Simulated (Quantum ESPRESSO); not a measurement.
# Monolayer GaS, strain +4 %: surface electronic structure, part 3 of 4

Aim: the bands that angle-resolved photoemission would see on monolayer GaS, strain +4 %, and the vacuum level.

Quantum ESPRESSO 7.5; DFT, PBEsol, plane waves, ultrasoft GBRV pseudopotentials, scalar-relativistic.

So far, gap on the k-mesh (eV): step 3 (relaxing the atoms) 1.59.

## 4. Self-consistent run

The self-consistent run comes first.

scf.in reads:

```
&control
  calculation = 'scf'
  prefix = 'pes'
  outdir = './tmp'
  pseudo_dir = './pp'
  tprnfor = .true.
/
&system
  ibrav = 0
  nat = 4
  ntyp = 2
  ecutwfc = 40.0
  ecutrho = 200.0
  occupations = 'smearing'
  nbnd = 33
  smearing = 'fd'
  degauss = 0.00147
/
&electrons
  conv_thr = 2.4e-08
  mixing_beta = 0.3
  electron_maxstep = 120
  mixing_mode = 'local-TF'
/
ATOMIC_SPECIES
S 32.0600 s_pbesol_v1.4.uspp.F.UPF
Ga 69.7230 ga_pbesol_v1.4.uspp.F.UPF
CELL_PARAMETERS angstrom
 3.728400040 0.000000000 0.000000000
 -1.864200020 3.228887650 0.000000000
 0.000000000 0.000000000 19.649999270
ATOMIC_POSITIONS crystal
S 0.666666670 0.333333330 0.612748830
Ga 0.333333330 0.666666670 0.561840490
Ga 0.333333330 0.666666670 0.438159510
S 0.666666670 0.333333330 0.387251170
K_POINTS automatic
12 12 1 0 0 0
```

Run with:

```
$ OMP_NUM_THREADS=1 mpirun -n 4 pw.x -nk 4 -in scf.in > scf.out
```

The log of the run:

```text
[banner, memory and clock lines left out]
Program PWSCF v.7.5 starts

          URL

     Message from routine setup:
     using ibrav=0 with symmetry is DISCOURAGED, use correct ibrav instead

     G-vector sticks info

     bravais-lattice index     =            0
     lattice parameter (alat)  =       7.0457  a.u.
     unit-cell volume          =    1596.3737 (a.u.)^3
     number of atoms/cell      =            4
     number of atomic types    =            2
     number of electrons       =        50.00
     number of Kohn-Sham states=           33
     kinetic-energy cutoff     =      40.0000  Ry
     charge density cutoff     =     200.0000  Ry
     scf convergence threshold =      2.4E-08
     mixing beta               =       0.3000
     number of iterations used =            8  local-TF  mixing
     Exchange-correlation= SLA  PW   PSX  PSC
                           (   1   4  10   8   0   0   0)

     celldm(1)=   7.045655  celldm(2)=   0.000000  celldm(3)=   0.000000
     celldm(4)=   0.000000  celldm(5)=   0.000000  celldm(6)=   0.000000

     crystal axes: (cart. coord. in units of alat)
               a(1) = (   1.000000   0.000000   0.000000 )
               a(2) = (  -0.500000   0.866025   0.000000 )
               a(3) = (   0.000000   0.000000   5.270357 )

     reciprocal axes: (cart. coord. in units 2 pi/alat)
               b(1) = (  1.000000  0.577351 -0.000000 )
               b(2) = (  0.000000  1.154701  0.000000 )
               b(3) = (  0.000000 -0.000000  0.189740 )

     PseudoPot. # 1 for S  read from file:
     ./pp/s_pbesol_v1.4.uspp.F.UPF
     Pseudo is Ultrasoft + core correction, Zval =  6.0
     Generated by new atomic code, or converted to UPF format
     Using radial grid of  907 points,  6 beta functions with:
                l(1) =   0
                l(2) =   0
                l(3) =   1
                l(4) =   1
                l(5) =   2
                l(6) =   2
     Q(r) pseudized with  8 coefficients,  rinner =    1.300   1.300   1.300
                                                       1.300   1.300

     PseudoPot. # 2 for Ga read from file:
     ./pp/ga_pbesol_v1.4.uspp.F.UPF
     Pseudo is Ultrasoft + core correction, Zval = 19.0
     Generated by new atomic code, or converted to UPF format
     Using radial grid of  871 points,  6 beta functions with:
                l(1) =   0
                l(2) =   0
                l(3) =   1
                l(4) =   1
                l(5) =   2
                l(6) =   2
     Q(r) pseudized with  8 coefficients,  rinner =    1.250   1.250   1.250
                                                       1.250   1.250

     atomic species   valence    mass     pseudopotential
     S                 6.00    32.06000     S ( 1.00)
     Ga               19.00    69.72300     Ga( 1.00)

     12 Sym. Ops. (no inversion) found

   Cartesian axes

     site n.     atom                  positions (alat units)
         1        S      tau(   1) = (   0.5000000   0.2886750   3.2294051  )
         2        Ga     tau(   2) = (  -0.0000000   0.5773500   2.9611000  )
         3        Ga     tau(   3) = (  -0.0000000   0.5773500   2.3092570  )
         4        S      tau(   4) = (   0.5000000   0.2886750   2.0409519  )

     number of k points=    19  Fermi-Dirac smearing, width (Ry)=  0.0015
                       cart. coord. in units 2pi/alat
        k(    1) = (   0.0000000   0.0000000   0.0000000), wk =   0.0138889
        k(    2) = (   0.0000000   0.0962251   0.0000000), wk =   0.0833333
        k(    3) = (   0.0000000   0.1924502   0.0000000), wk =   0.0833333
        k(    4) = (   0.0000000   0.2886753   0.0000000), wk =   0.0833333
        k(    5) = (   0.0000000   0.3849004   0.0000000), wk =   0.0833333
        k(    6) = (   0.0000000   0.4811254   0.0000000), wk =   0.0833333
        k(    7) = (   0.0000000  -0.5773505   0.0000000), wk =   0.0416667
        k(    8) = (   0.0833333   0.1443376   0.0000000), wk =   0.0833333
        k(    9) = (   0.0833333   0.2405627   0.0000000), wk =   0.1666667
        k(   10) = (   0.0833333   0.3367878   0.0000000), wk =   0.1666667
        k(   11) = (   0.0833333   0.4330129   0.0000000), wk =   0.1666667
        k(   12) = (   0.0833333   0.5292380   0.0000000), wk =   0.1666667
        k(   13) = (   0.1666667   0.2886753   0.0000000), wk =   0.0833333
        k(   14) = (   0.1666667   0.3849004   0.0000000), wk =   0.1666667
        k(   15) = (   0.1666667   0.4811254   0.0000000), wk =   0.1666667
        k(   16) = (   0.1666667   0.5773505   0.0000000), wk =   0.0833333
        k(   17) = (   0.2500000   0.4330129   0.0000000), wk =   0.0833333
        k(   18) = (   0.2500000   0.5292380   0.0000000), wk =   0.1666667
        k(   19) = (   0.3333333   0.5773505   0.0000000), wk =   0.0277778

     Dense  grid:    76115 G-vectors     FFT dimensions: (  32,  32, 180)

     Smooth grid:    54515 G-vectors     FFT dimensions: (  30,  30, 150)

     Initial potential from superposition of free atoms

     starting charge      47.9999, renormalised to      50.0000

     negative rho (up, down):  2.450E-03 0.000E+00
     Starting wfcs are   32 randomized atomic wfcs +    1 random wfcs

     per-process dynamical memory:    67.8 Mb

     Self-consistent Calculation

     iteration #  1     ecut=    40.00 Ry     beta= 0.30
     Davidson diagonalization with overlap
     ethr =  1.00E-02,  avg # of iterations =  7.7

     negative rho (up, down):  2.982E-03 0.000E+00

     total energy              =    -878.53178015 Ry
     estimated scf accuracy    <       9.55716087 Ry

     iteration #  2     ecut=    40.00 Ry     beta= 0.30
     Davidson diagonalization with overlap
     ethr =  1.00E-02,  avg # of iterations =  1.5

     negative rho (up, down):  1.014E-02 0.000E+00

     total energy              =    -877.88178241 Ry
     estimated scf accuracy    <       2.73877029 Ry

     iteration #  3     ecut=    40.00 Ry     beta= 0.30
     Davidson diagonalization with overlap
     ethr =  5.48E-03,  avg # of iterations =  2.0

     negative rho (up, down):  2.566E-02 0.000E+00

     total energy              =    -878.10725319 Ry
     estimated scf accuracy    <       0.28010984 Ry

     iteration #  4     ecut=    40.00 Ry     beta= 0.30
     Davidson diagonalization with overlap
     ethr =  5.60E-04,  avg # of iterations =  6.5

     negative rho (up, down):  3.268E-02 0.000E+00

     total energy              =    -878.14754291 Ry
     estimated scf accuracy    <       0.12821345 Ry

     iteration #  5     ecut=    40.00 Ry     beta= 0.30
[...]
total energy              =    -878.18810422 Ry
     estimated scf accuracy    <       0.00523004 Ry

     iteration #  8     ecut=    40.00 Ry     beta= 0.30
     Davidson diagonalization with overlap
     ethr =  1.05E-05,  avg # of iterations =  6.0

     negative rho (up, down):  1.950E-02 0.000E+00

     total energy              =    -878.18419571 Ry
     estimated scf accuracy    <       0.00529281 Ry

     iteration #  9     ecut=    40.00 Ry     beta= 0.30
     Davidson diagonalization with overlap
     ethr =  1.05E-05,  avg # of iterations =  7.5

     negative rho (up, down):  1.295E-02 0.000E+00

     total energy              =    -878.18530530 Ry
     estimated scf accuracy    <       0.00065379 Ry

     iteration # 10     ecut=    40.00 Ry     beta= 0.30
     Davidson diagonalization with overlap
     ethr =  1.31E-06,  avg # of iterations =  9.9

     negative rho (up, down):  4.088E-03 0.000E+00

     total energy              =    -878.18377476 Ry
     estimated scf accuracy    <       0.00382285 Ry

     iteration # 11     ecut=    40.00 Ry     beta= 0.30
     Davidson diagonalization with overlap
     ethr =  1.31E-06,  avg # of iterations =  8.8

     negative rho (up, down):  1.730E-03 0.000E+00

     total energy              =    -878.18513056 Ry
     estimated scf accuracy    <       0.00052294 Ry

     iteration # 12     ecut=    40.00 Ry     beta= 0.30
     Davidson diagonalization with overlap
     ethr =  1.05E-06,  avg # of iterations =  7.3

     negative rho (up, down):  5.627E-04 0.000E+00

     total energy              =    -878.18498297 Ry
     estimated scf accuracy    <       0.00024574 Ry

     iteration # 13     ecut=    40.00 Ry     beta= 0.30
     Davidson diagonalization with overlap
     ethr =  4.91E-07,  avg # of iterations =  8.6

     negative rho (up, down):  4.808E-04 0.000E+00

     total energy              =    -878.18504942 Ry
     estimated scf accuracy    <       0.00000362 Ry

     iteration # 14     ecut=    40.00 Ry     beta= 0.30
     Davidson diagonalization with overlap
     ethr =  7.24E-09,  avg # of iterations =  4.8

     negative rho (up, down):  4.270E-04 0.000E+00

     total energy              =    -878.18504508 Ry
     estimated scf accuracy    <       0.00000515 Ry

     iteration # 15     ecut=    40.00 Ry     beta= 0.30
     Davidson diagonalization with overlap
     ethr =  7.24E-09,  avg # of iterations =  2.0

     negative rho (up, down):  3.640E-04 0.000E+00

     total energy              =    -878.18504609 Ry
     estimated scf accuracy    <       0.00000089 Ry

     iteration # 16     ecut=    40.00 Ry     beta= 0.30
     Davidson diagonalization with overlap
     ethr =  1.79E-09,  avg # of iterations =  2.6

     negative rho (up, down):  3.574E-04 0.000E+00

     total energy              =    -878.18504630 Ry
     estimated scf accuracy    <       0.00000017 Ry

     iteration # 17     ecut=    40.00 Ry     beta= 0.30
     Davidson diagonalization with overlap
     ethr =  3.32E-10,  avg # of iterations =  2.0

     negative rho (up, down):  3.520E-04 0.000E+00

     End of self-consistent calculation

          k = 0.0000 0.0000 0.0000 (  6753 PWs)   bands (ev):

   -95.1493 -95.1493 -95.1481 -95.1481 -95.1195 -95.1035 -15.9691 -15.8114
   -15.8114 -15.7457 -15.7457 -15.7356 -15.7356 -15.6525 -15.5792 -15.5792
   -14.8255 -14.4943  -7.4201  -4.5789  -2.8907  -2.8907  -2.7636  -2.7636
    -1.6030   0.1299   1.2734   3.0985   3.0985   4.1191   4.2729   4.3866
     5.1166

          k = 0.0000 0.0962 0.0000 (  6753 PWs)   bands (ev):

   -95.1494 -95.1493 -95.1480 -95.1479 -95.1195 -95.1036 -15.9698 -15.8279
   -15.8101 -15.7802 -15.7422 -15.7373 -15.7336 -15.6331 -15.5796 -15.5712
   -14.7446 -14.4265  -7.3915  -4.6182  -3.3623  -3.1880  -2.9932  -2.8524
    -1.4990   0.5643   1.6083   2.8187   3.2444   4.1152   4.2217   4.4541
     5.2035

          k = 0.0000 0.1925 0.0000 (  6798 PWs)   bands (ev):

   -95.1495 -95.1495 -95.1481 -95.1480 -95.1196 -95.1037 -15.9750 -15.8616
   -15.8378 -15.8072 -15.7418 -15.7327 -15.7272 -15.6198 -15.5807 -15.5449
   -14.5205 -14.2335  -7.3503  -4.9720  -4.2105  -3.7171  -3.2501  -3.0775
    -1.4648   1.2111   1.7108   2.9322   3.5799   3.8808   4.4752   4.7081
     5.3939

          k = 0.0000 0.2887 0.0000 (  6800 PWs)   bands (ev):

   -95.1496 -95.1494 -95.1482 -95.1479 -95.1196 -95.1036 -15.9912 -15.8903
   -15.8866 -15.8047 -15.7480 -15.7195 -15.7168 -15.6194 -15.5822 -15.5145
   -14.1938 -13.9456  -7.4548  -5.8140  -4.8513  -3.7372  -3.5589  -3.3525
    -1.6355   1.2103   1.3655   3.5004   3.8701   3.8832   4.8960   5.0071
     5.7265

          k = 0.0000 0.3849 0.0000 (  6808 PWs)   bands (ev):

[...]
6.3513

          k = 0.0000 0.4811 0.0000 (  6810 PWs)   bands (ev):

[...]
7.0423

          k = 0.0000-0.5774 0.0000 (  6816 PWs)   bands (ev):

[...]
7.0656

          k = 0.0833 0.1443 0.0000 (  6755 PWs)   bands (ev):

[...]
5.3448

          k = 0.0833 0.2406 0.0000 (  6806 PWs)   bands (ev):

[...]
5.2350

          k = 0.0833 0.3368 0.0000 (  6811 PWs)   bands (ev):

[...]
5.8527

          k = 0.0833 0.4330 0.0000 (  6843 PWs)   bands (ev):

[...]
6.4402

          k = 0.0833 0.5292 0.0000 (  6842 PWs)   bands (ev):

[...]
7.2469

          k = 0.1667 0.2887 0.0000 (  6803 PWs)   bands (ev):

[...]
5.5686

          k = 0.1667 0.3849 0.0000 (  6824 PWs)   bands (ev):

[...]
6.2238

          k = 0.1667 0.4811 0.0000 (  6829 PWs)   bands (ev):

[...]
6.5531

          k = 0.1667 0.5774 0.0000 (  6849 PWs)   bands (ev):

[...]
7.2644

          k = 0.2500 0.4330 0.0000 (  6837 PWs)   bands (ev):

[...]
6.0986

          k = 0.2500 0.5292 0.0000 (  6851 PWs)   bands (ev):

   -95.1496 -95.1495 -95.1486 -95.1483 -95.1198 -95.1035 -16.0368 -15.9662
   -15.8988 -15.8158 -15.7457 -15.7071 -15.6987 -15.6119 -15.5964 -15.4686
   -13.2122 -13.0906  -8.3673  -7.3603  -5.6043  -5.1645  -4.0068  -3.1335
    -2.7884   1.3676   2.1352   3.3672   4.3816   4.4503   5.5088   6.5630
     6.6440

          k = 0.3333 0.5774 0.0000 (  6879 PWs)   bands (ev):

   -95.1496 -95.1496 -95.1486 -95.1485 -95.1199 -95.1035 -16.0377 -15.9687
   -15.8989 -15.8179 -15.7428 -15.7098 -15.6986 -15.6052 -15.6029 -15.4672
   -13.1447 -13.0332  -8.3858  -7.3721  -5.8201  -5.3886  -3.8100  -3.0897
    -2.9491   1.2543   2.2402   3.4812   4.4748   4.8920   5.7784   6.5960
     6.8591

     the Fermi energy is    -0.5680 ev

!    total energy              =    -878.18504630 Ry
     estimated scf accuracy    <       0.00000002 Ry
     smearing contrib. (-TS)   =      -0.00000000 Ry
     internal energy E=F+TS    =    -878.18504630 Ry

     The total energy is F=E-TS. E is the sum of the following terms:
     one-electron contribution =   -3134.43054509 Ry
     hartree contribution      =    1568.67193944 Ry
     xc contribution           =    -112.62401156 Ry
     ewald contribution        =     800.19757091 Ry

     convergence has been achieved in  17 iterations

     negative rho (up, down):  3.520E-04 0.000E+00

     Forces acting on atoms (cartesian axes, Ry/au):

     atom    1 type  1   force =     0.00000000   -0.00000000    0.00299938
     atom    2 type  2   force =     0.00000000    0.00000000   -0.00063907
     atom    3 type  2   force =     0.00000000    0.00000000    0.00063907
     atom    4 type  1   force =     0.00000000   -0.00000000   -0.00299938

     Total force =     0.004337     Total SCF correction =     0.001317
     SCF correction compared to forces is large: reduce conv_thr to get better values

     XML data file, charge density, pseudopotentials, collected wavefunctions

                                        0.00s GPU  (     433 calls)
```

The job ended after 43 s (4 MPI ranks of Arm Neoverse V2, shared host; 2.8 min of CPU time).

Numbers from this step:

```
free energy       : -11948.3162 eV
Fermi energy      : -0.5680 eV
gap on the k-mesh : 1.580 eV
```

## 5. Planar potential and vacuum level

pp.x writes the bare plus Hartree potential and average.x takes its planar mean, whose flat part in the vacuum is the vacuum level.

pp.in reads:

```
&inputpp
  prefix = 'pes'
  outdir = './tmp'
  filplot = 'v.dat'
  plot_num = 11
/
```

average.in reads:

```
1
v.dat
1.0
400
3
3.779
```

Run with:

```
$ OMP_NUM_THREADS=1 pp.x -in pp.in > pp.out
$ OMP_NUM_THREADS=1 average.x < average.in > average.out
```

The log of the run:

```text
[banner, memory and clock lines left out]
Program POST-PROC v.7.5 starts

          URL

     ./tmp/pes.save/

     IMPORTANT: XC functional enforced from input :
     Exchange-correlation= PBESOL
                           (   1   4  10   8   0   0   0)
     Any further DFT definition will be discarded
     Please, verify this is what you really want

     G-vector sticks info

     negative rho (up, down):  3.520E-04 0.000E+00

     Calling punch_plot, plot_num =  11
     Writing data to file  v.dat
     Message from routine chdens:
     namelist plot not found or invalid, exiting
```

Elapsed: 2 s, on 1 MPI rank.

Numbers from this step:

```yaml
ionisation_potential_upper_face: 6.019 eV
upper_vacuum_level_less_the_lowest_empty_level_kohn_sham_affinity: 4.439 eV
ionisation_potential_lower_face: 6.019 eV
```

From the valence-band maximum. The planar mean, electrostatic potential by z:

| z (Å) | planar mean, electrostatic potential (eV) |
| --- | --- |
| 0 | 6.02 |
| 1 | 6.02 |
| 2 | 6.02 |
| 3 | 6.02 |
| 4 | 6.02 |
| 5 | 6.01 |
| 6 | 5.75 |
| 7 | 0.104 |
| 8 | -9.72 |
| 9 | -4.50 |
| 10 | 2.55 |
| 11 | -7.73 |
| 12 | -10.3 |
| 13 | 3.97 |
| 14 | 5.93 |
| 15 | 6.01 |
| 16 | 6.02 |
| 17 | 6.02 |
| 18 | 6.02 |
| 19 | 6.02 |

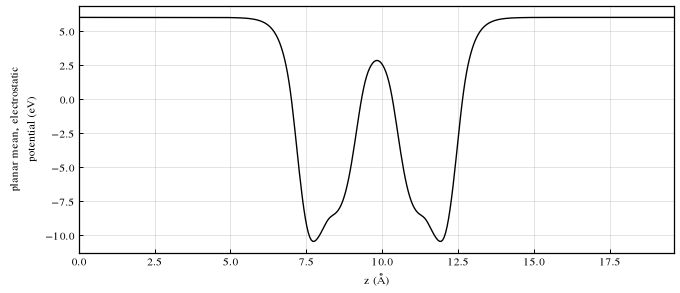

Planar mean, electrostatic potential, plotted against z.

(Continued in part 4 of 4.)

[Logs are printed without paths, hosts, clocks, repeated set-up lines and the standing remarks that a program may print on its own settings, such as how far it seeks lower states.]

[Hosts, paths, dates, database ids (printed as entryN), source tags and the programs' standing remarks are cut or masked in the printed files.]

[Maps of the electrostatic potential energy from the unnamed code leave out the sawtooth potential of an applied field or a dipole correction, so their vacuum need not be flat; work functions include it.]
